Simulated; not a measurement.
**Run report: VH2, geometry relaxation**

- system: VH2 (Fm-3m, 3 atoms in the cell)
- method: DFT LDA, scalar-relativistic, plane waves, PAW, no spin polarisation

The structure derives from an entry of the Crystallography Open Database. It belongs to a series of runs on one base structure; here: relaxed at 3 GPa. Figures and captions count atoms from 1; the log counts them from 0 in places.

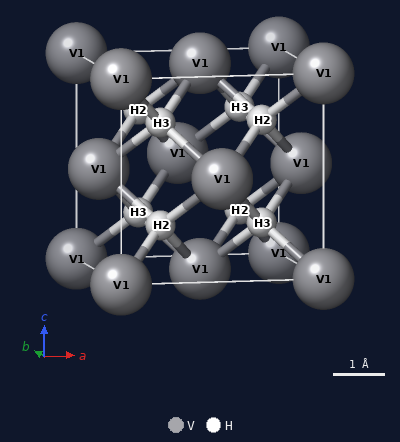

Figure 1. The input geometry (ball-and-stick view of the cell 4 times as large as that of the calculation, set on its symmetry axes, seen slightly off an axis; atoms are numbered from 1 in the order of the input). Near neighbours in the crystal (not all of them lie inside the picture): V has 8 H at 1.79 Å; H has 4 V at 1.79 Å.

**Input**
```yaml
crystal:
  lattice:
    - [0.0, 2.068703113, 2.068703113]
    - [2.068703113, 0.0, 2.068703113]
    - [2.068703113, 2.068703113, 0.0]
  atoms:
    - { symbol: V, position: [0.0, 0.0, 0.0] }
    - { symbol: H, position: [0.25, 0.25, 0.25] }
    - { symbol: H, position: [0.75, 0.75, 0.75] }
basis:
  ecutwfc: 420
kpoints:
  mp_grid: { grid: [18, 18, 18] }
hamiltonian:
  xc: lda
scf:
  occupations: { method: fermi_dirac, width: 0.15 }
output:
  forces: true
  stress: true
  eigenvalues: true
relax:
  adjacent_minimum: "off"
  f_tol: 0.001
  max_steps: 60
  cell: { stress_tol: 0.02, p_target: 3.0 }
```

Launched with:
```bash
dft run input.yaml --threads 1 --pin off --max-ram 3072MiB --backend cpu --events-out ev --progress --plain --runs-dir out
```

**What the program printed**
```
Engine: dft, aarch64-unknown-linux-gnu
Pseudopotentials: kind: paw
Pseudopotential: V, paw, valence charge 13, recommended cutoff 420 eV (normal), V.paw
Pseudopotential: H, paw, valence charge 1, recommended cutoff 420 eV (normal), H.paw
Functional definition: SPW92
  exchange = slater_x
  correlation = pw_c
Crystal: 3 atoms, lattice volume = 17.706 Å³
Basis set: ecut = 420 eV, 331 PW (Γ)
Bands: 12, of which v1, the nominal top of the filled ones, is band 8 counted from 1 (7 counted from 0)
Symmetry: 48 space group operations
Space group: Fm-3m (ITA 225), of the structure as read, at distance tolerance 2.6e-5 Å
k-points: 195 of 5832
Non-local potential: V, projectors of the file, l = 0: 3, l = 1: 2, l = 2: 3, l = 3: 1
Non-local potential: H, projectors of the file, l = 0: 2, l = 1: 1
PAW form: soft (Blöchl's): semilocal exchange-correlation on the pseudo side does not see the compensation charge
PAW frozen core: V, regenerated for the run's functional, and the local potential with it (the file was generated under x = pbe(κ = 0.804, μ = 0.2195149727645171), c = pbe(β = 0.06672455060314922))
PAW one-centre angular grid: V, 590 points (default); XC on 64 Gauss nodes
PAW one-centre angular grid: H, 110 points (default); XC on 64 Gauss nodes
Initial density: superposition of atomic densities (neutral atoms: chi_scale 0, normalization atom), corrected by the library's trained network
Initial wavefunctions: pseudopotential atomic-orbital guess
Functional: x = slater, c = lda
SCF iter   1: F=—  HF=-2892.706233 eV  |F-HF|=—  |Δ(HF+E_count)|=         —  Δρ=1.46e-2  dr2=2.54e-2  ethr=1.77e-3  ⟨swp⟩=4.1  Hψ=11192  notcnv=0
preconditioner: auto → none  [metal: Δε(μ)=0.018 eV  Ē_g=8.387 eV  σ=0.150 eV  W_gap=0.03  n_scr=8 (ndim 8)  ℏωp=23.3 eV  f_vac=0.000  D(μ)=1.39/eV (n_scr^D=14)  sad-step TF]
SCF iter   2: F=—  HF=-2892.701671 eV  |F-HF|=—  |Δ(HF+E_count)|=   4.56e-3  Δρ=9.53e-3  dr2=1.21e-2  ethr=1.69e-4  ⟨swp⟩=1.0  Hψ=3900  notcnv=0
SCF iter   3: F=—  HF=-2892.697837 eV  |F-HF|=—  |Δ(HF+E_count)|=   3.83e-3  Δρ=8.27e-4  dr2=4.09e-5  ethr=8.08e-5  ⟨swp⟩=2.1  Hψ=2950  notcnv=0
SCF iter   4: F=—  HF=-2892.697830 eV  |F-HF|=—  |Δ(HF+E_count)|=   6.76e-6  Δρ=1.98e-4  dr2=3.70e-6  ethr=2.72e-7  ⟨swp⟩=2.0  Hψ=3983  notcnv=0
SCF iter   5: F=—  HF=-2892.697829 eV  |F-HF|=—  |Δ(HF+E_count)|=   3.76e-7  Δρ=4.68e-5  dr2=1.96e-7  ethr=2.47e-8  ⟨swp⟩=2.3  Hψ=3045  notcnv=0
SCF iter   6: F=-2892.697829 eV  HF=-2892.697829 eV  |F-HF|=1.70e-9  |Δ(HF+E_count)|=   9.45e-9  Δρ=5.83e-6  dr2=3.04e-9  ethr=6.67e-10  ⟨swp⟩=4.5  Hψ=7936  notcnv=0
SCF 1 converged in 6 iterations: F = -2892.697829 eV  dr2 = 3.04e-9
  greatest PAW one-centre occupation: 1.000 electrons in one spin orbital (limit 2), on the V atom at site 0 (counted from 0), in its partial waves of l = 0
relax step   1: F+E_penalty+E_count = -2892.69782938 eV  Δ(F+E_penalty+E_count) = +0.000e0 eV  max|allowed force component| = 6.264e-19 eV/Å  Δτ_max = 0.0000 Å  P = +0.006 GPa  Ω = 17.706 Å³  (6 SCF iters, dr2 threshold 1.00e-7 eV, accepted)
Crystal: 3 atoms, lattice volume = 17.449 Å³
Initial density: handed on by an earlier stage of this run
Initial wavefunctions: those handed on with the density
iter 1 solved again at ethr=6.38e-6 eV; its pass at ethr=3.10e-3 eV (dr2=9.58e-4 eV) is discarded
SCF iter   1: F=—  HF=-2892.696236 eV  |F-HF|=—  |Δ(HF+E_count)|=         —  Δρ=2.56e-3  dr2=1.01e-3  ethr=6.38e-6  ⟨swp⟩=1.0  Hψ=12689  notcnv=0
preconditioner: auto → none  [metal: Δε(μ)=0.018 eV  Ē_g=8.563 eV  σ=0.150 eV  W_gap=0.03  n_scr=8 (ndim 8)  ℏωp=23.5 eV  f_vac=0.000  D(μ)=1.35/eV (n_scr^D=14)]
SCF iter   2: F=—  HF=-2892.695974 eV  |F-HF|=—  |Δ(HF+E_count)|=   2.62e-4  Δρ=1.01e-3  dr2=1.42e-4  ethr=6.38e-6  ⟨swp⟩=1.9  Hψ=2632  notcnv=0
SCF iter   3: F=—  HF=-2892.695924 eV  |F-HF|=—  |Δ(HF+E_count)|=   5.00e-5  Δρ=9.87e-5  dr2=1.44e-6  ethr=9.49e-7  ⟨swp⟩=2.0  Hψ=2936  notcnv=0
iter 4 did not close the SCF: its close was put off for the readings that it lacked (scf_convergence_deferred on its scf_iter line)
SCF iter   4: F=-2892.695924 eV  HF=-2892.695924 eV  |F-HF|=7.33e-9  |Δ(HF+E_count)|=   2.32e-7  Δρ=1.64e-5  dr2=1.72e-8  ethr=9.61e-9  ⟨swp⟩=2.3  Hψ=3383  notcnv=0
iter 5 did not close the SCF: its close was put off for the readings that it lacked (scf_convergence_deferred on its scf_iter line)
SCF iter   5: F=-2892.695924 eV  HF=-2892.695924 eV  |F-HF|=6.46e-11  |Δ(HF+E_count)|=   9.55e-9  Δρ=5.67e-7  dr2=3.01e-11  ethr=1.15e-10  ⟨swp⟩=1.7  Hψ=2788  notcnv=0
SCF iter   6: F=-2892.695924 eV  HF=-2892.695924 eV  |F-HF|=0.00e0  |Δ(HF+E_count)|=  2.05e-11  Δρ=1.86e-8  dr2=1.25e-14  ethr=1.00e-12  ⟨swp⟩=1.0  Hψ=7054  notcnv=0
SCF 2 converged in 6 iterations: F = -2892.695924 eV  dr2 = 1.25e-14
relax step   2: F+E_penalty+E_count = -2892.69592413 eV  Δ(F+E_penalty+E_count) = +1.905e-3 eV  max|allowed force component| = 2.650e-18 eV/Å  Δτ_max = 0.0000 Å  P = +3.017 GPa  Ω = 17.449 Å³  energy of the carried Pulay correction = +4.961e-4 eV  (6 SCF iters, dr2 threshold 3.00e-7 eV, accepted)
Initial wavefunctions: pseudopotential atomic-orbital guess (no wavefunctions were taken with the density)
iter 1 solved again at ethr=3.91e-10 eV; its pass at ethr=3.10e-3 eV (dr2=5.87e-8 eV) is discarded
SCF iter   1: F=—  HF=-2892.695461 eV  |F-HF|=—  |Δ(HF+E_count)|=         —  Δρ=5.28e-5  dr2=5.13e-8  ethr=3.91e-10  ⟨swp⟩=3.0  Hψ=18392  notcnv=0
preconditioner: auto → none  [metal: Δε(μ)=0.016 eV  Ē_g=8.549 eV  σ=0.150 eV  W_gap=0.03  n_scr=8 (ndim 8)  ℏωp=23.5 eV  f_vac=0.000  D(μ)=1.35/eV (n_scr^D=14)]
SCF iter   2: F=—  HF=-2892.695461 eV  |F-HF|=—  |Δ(HF+E_count)|=   5.47e-8  Δρ=2.66e-5  dr2=1.39e-8  ethr=3.42e-10  ⟨swp⟩=1.0  Hψ=2340  notcnv=0
SCF iter   3: F=—  HF=-2892.695461 eV  |F-HF|=—  |Δ(HF+E_count)|=   1.97e-8  Δρ=1.47e-6  dr2=2.34e-10  ethr=9.25e-11  ⟨swp⟩=1.7  Hψ=2564  notcnv=0
iter 4 did not close the SCF: its close was put off for the readings that it lacked (scf_convergence_deferred on its scf_iter line)
SCF iter   4: F=-2892.695461 eV  HF=-2892.695461 eV  |F-HF|=0.00e0  |Δ(HF+E_count)|=  6.28e-11  Δρ=2.13e-7  dr2=2.21e-12  ethr=1.56e-12  ⟨swp⟩=2.4  Hψ=3899  notcnv=0
iter 5 did not close the SCF: its close was put off for the readings that it lacked (scf_convergence_deferred on its scf_iter line)
SCF iter   5: F=-2892.695461 eV  HF=-2892.695461 eV  |F-HF|=9.09e-13  |Δ(HF+E_count)|=    0.00e0  Δρ=9.22e-9  dr2=1.22e-14  ethr=1.00e-12  ⟨swp⟩=1.0  Hψ=2340  notcnv=0
iter 6 did not close the SCF: its close was put off for the readings that it lacked (scf_convergence_deferred on its scf_iter line)
SCF iter   6: F=-2892.695461 eV  HF=-2892.695461 eV  |F-HF|=1.36e-12  |Δ(HF+E_count)|=    0.00e0  Δρ=7.16e-10  dr2=3.85e-17  ethr=1.00e-12  ⟨swp⟩=1.0  Hψ=2340  notcnv=0
iter 7 did not close the SCF: its close was put off for the readings that it lacked (scf_convergence_deferred on its scf_iter line)
SCF iter   7: F=-2892.695461 eV  HF=-2892.695461 eV  |F-HF|=9.09e-13  |Δ(HF+E_count)|=    0.00e0  Δρ=2.27e-10  dr2=8.74e-18  ethr=1.00e-12  ⟨swp⟩=1.0  Hψ=2340  notcnv=0
SCF iter   8: F=-2892.695461 eV  HF=-2892.695461 eV  |F-HF|=0.00e0  |Δ(HF+E_count)|=  9.09e-13  Δρ=6.83e-11  dr2=7.61e-19  ethr=1.00e-12  ⟨swp⟩=1.0  Hψ=5462  notcnv=0
SCF 3 converged in 8 iterations: F = -2892.695461 eV  dr2 = 7.61e-19
relax step   3: F+E_penalty+E_count = -2892.69546103 eV  Δ(F+E_penalty+E_count) = +4.631e-4 eV  max|allowed force component| = 4.530e-18 eV/Å  Δτ_max = 0.0000 Å  P = +2.990 GPa  Ω = 17.449 Å³  stress off target by 9.51e-3 GPa  SCF on the basis re-selected at this cell (its energy is not comparable with the rows above)  (8 SCF iters)
```

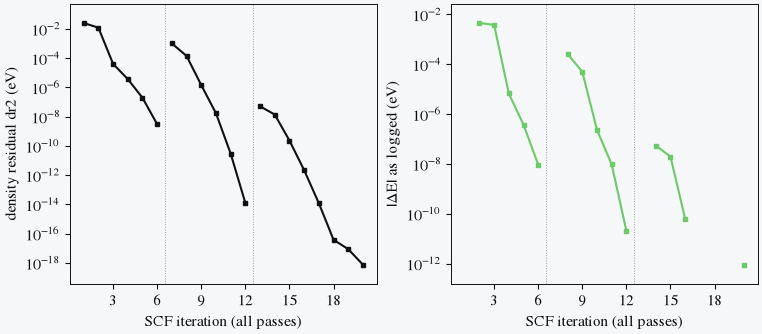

Figure 2. Convergence of the self-consistent field: density residual dr2 and size of the energy change against the SCF iteration. The dotted lines part the SCF passes of the relaxation: geometry steps, rejected trials and re-solves on a re-selected basis. The passes take 6, 6 and 8 iterations.

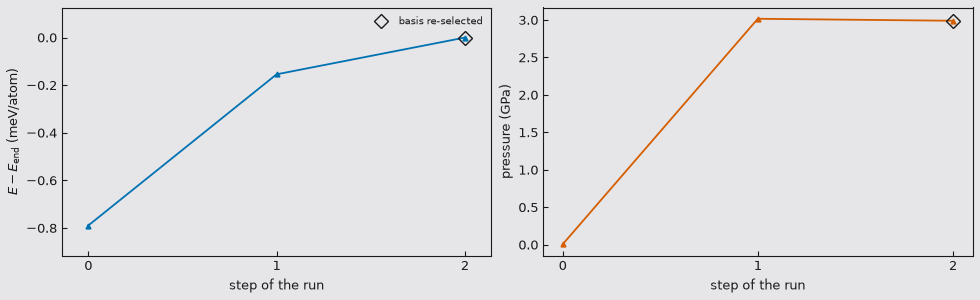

Figure 3. Progress of the relaxation, step by step (the first geometry is step 0 here and step 1 in the log). After 1 geometry step the energy has risen by 0.6 meV per atom. With the target pressure of 3 GPa, the enthalpy E + pV changes by −1.0 meV per atom. All forces vanish by symmetry, so only the cell relaxes. Pressure: 0.01 GPa at the start and 2.99 GPa at the end. No atom moves by more than 0.005 Å relative to the cell. Cell: a = b = c 4.137 → 4.117 Å (−0.5 %). Volume −1.5 %. Among the contacts that change: V1–H2 1.792 → 1.783 Å. The space group stays Fm-3m (No. 225). A last SCF at the same geometry on a re-selected plane-wave basis shifts the energy by +0.2 meV per atom. (Atoms are counted from 1 in the order of the input.)

```
basis re-selected at this cell: Δ(F+E_penalty+E_count) = +4.631e-4 eV, ΔP = -0.026 GPa vs the last step (what re-selecting the basis moved, of the pressure what is left beyond the Pulay correction that the steps carried, after the strain that the cell walked since its last selection, with what the two solves' SCF thresholds leave and, on support functions, any second-order correction that the steps lacked; it is no measure of the basis error at this ecutwfc). This SCF's stress stands 9.51e-3 GPa from its target on what of the cell is left free (relax.cell.stress_tol is 2.00e-2 GPa) and its largest allowed force component is 4.53e-18 eV/Å (relax.f_tol is 1.00e-3 eV/Å): within both
SCF converged after 8 iterations
Free energy (F): -2892.695461 eV
Harris-Foulkes:  -2892.695461 eV  (|F-HF|=0.00e0)
Internal energy: -2892.593485 eV  (E = F + TS)
E sigma→0 (E₀):  -2892.644473 eV
Entropy (-TS):   -0.101976 eV (-33.992 meV/atom)
Fermi energy:    14.521603 eV
--- Per-component energies (eV) ---
  E_band       = -168.857329
  E_kinetic    = 368.990445
  E_local      = -1019.352673  (includes V_loc(G=0)·N_el)
  E_nonlocal   = -37.789050
  E_hartree    = 455.919018
  E_xc         = -149.460108
  E_vxc        = -191.182285  (∫ρ·V_xc dr)
  E_paw        = -1063.509820  (= ΣΔE_a)
  E_vpaw       = -201.359480  (= ΣTr[D̂ρ^β])
  E_aug_tail   = -0.002322  (compensation charges beyond the density's cutoff)
  E_ewald      = -1447.735126
  E_core_change = 0.346150  (= ΣΔE_core)
  E_smearing   = -0.101976  (= −TS)
  E_closure    = -0.000000  (closes the sum)
  Σ components = -2892.695461   (vs F -2892.695461, Δ=0.00e0)
--- Forces (eV/Å), atoms counted from 1 ---
  atom   1  V     -0.00000000    -0.00000000    -0.00000000
  atom   2  H     -0.00000000    -0.00000000    -0.00000000
  atom   3  H      0.00000000     0.00000000     0.00000000
  max |Σ_I F_I| component: 2.02e-18 eV/Å
--- Stress (GPa, compression-positive) ---
        2.990491      -0.000000      -0.000000
       -0.000000       2.990491      -0.000000
       -0.000000      -0.000000       2.990491
  P = ⅓ Tr σ = 2.9905 GPa (29.905 kbar)
--- Band table (eV; the first three rows and the last of 195) ---
  k-point 0: bands = ["-49.2880", "-23.2482", "-23.2482", "-23.2482", "2.6696", "13.4601", "13.4601", "13.4601", "15.4120", "15.4120", "16.0531", "31.4564"]
  k-point 1: bands = ["-49.2855", "-23.2639", "-23.2502", "-23.2502", "2.7593", "13.0276", "13.4960", "13.4960", "15.3905", "15.3905", "16.5420", "30.3204"]
  k-point 2: bands = ["-49.2786", "-23.3087", "-23.2557", "-23.2557", "3.0227", "12.1958", "13.5925", "13.5925", "15.3400", "15.3400", "17.5263", "28.7426"]
  k-point 194: bands = ["-49.1807", "-23.6046", "-23.5489", "-23.4199", "8.1482", "8.3672", "11.5565", "14.9944", "16.4032", "18.0944", "18.9149", "21.6272"]
--- Relaxed structure (2 steps of the walk, 2 accepted, 1 SCFs on fresh bases) ---
  F+E_penalty+E_count = -2892.69546103 eV   max|allowed force component| = 4.530e-18 eV/Å   (the final SCF, on the basis selected at the relaxed cell)
  cell:  # Å, volume = 17.4485 Å³
    - [-5.09537203289559e-34, 2.0586198083960316, 2.0586198083960316]
    - [2.0586198083960316, 3.566760423026913e-34, 2.0586198083960316]
    - [2.0586198083960316, 2.0586198083960316, 1.528611609868677e-34]
  atoms:
    - { symbol: V, position: [-2.482624574187813e-34, 2.4050425562444435e-34, 7.240988341381119e-35] }
    - { symbol: H, position: [0.24999999999999997, 0.24999999999999997, 0.24999999999999997] }
    - { symbol: H, position: [0.75, 0.75, 0.75] }
```

**Trajectory as extended XYZ (Å, eV, eV/Å), 3 frames, from step=1 to step=3**
```
3
Lattice="0.0000 2.0687 2.0687 2.0687 0.0000 2.0687 2.0687 2.0687 0.0000" Properties=species:S:1:pos:R:3:forces:R:3 step=1 energy=-2892.69783 pressure_GPa=0.01
V     0.0000    0.0000    0.0000    0.0000   0.0000   0.0000
H     1.0344    1.0344    1.0344    0.0000   0.0000   0.0000
H     3.1031    3.1031    3.1031    0.0000   0.0000   0.0000
3
Lattice="0.0000 2.0586 2.0586 2.0586 0.0000 2.0586 2.0586 2.0586 0.0000" Properties=species:S:1:pos:R:3:forces:R:3 step=2 energy=-2892.69592 pressure_GPa=3.02
V     0.0000    0.0000    0.0000    0.0000   0.0000   0.0000
H     1.0293    1.0293    1.0293    0.0000   0.0000   0.0000
H     3.0879    3.0879    3.0879    0.0000   0.0000   0.0000
3
Lattice="0.0000 2.0586 2.0586 2.0586 0.0000 2.0586 2.0586 2.0586 0.0000" Properties=species:S:1:pos:R:3:forces:R:3 step=3 energy=-2892.69546 pressure_GPa=2.99
V     0.0000    0.0000    0.0000    0.0000   0.0000   0.0000
H     1.0293    1.0293    1.0293    0.0000   0.0000   0.0000
H     3.0879    3.0879    3.0879    0.0000   0.0000   0.0000
```

**Key numbers**

- outcome: converged
- space group (tolerance 0.01 Å): Fm-3m (225)
- electrons treated: 15
- free energy: −2892.6955 eV
- Fermi energy: 14.522 eV
- gap on the k-point mesh: none (metallic)
- pressure: 2.99 GPa
- final volume: 17.45 Å³
- largest force (length of the vector) at the end: under 0.001 eV/Å
- final cell: a = 2.911 Å, b = 2.911 Å, c = 2.911 Å, α = 60.00°, β = 60.00°, γ = 60.00°
- hardware: 1 thread of Arm Neoverse V1, 24 GiB of memory available, shared host
- wall time: 8.6 s
- peak memory: 0.33 GiB

**Notes**

Results for this metal are sensitive to the k-point mesh. The run has no spin polarisation, so a magnetic state may lie lower.
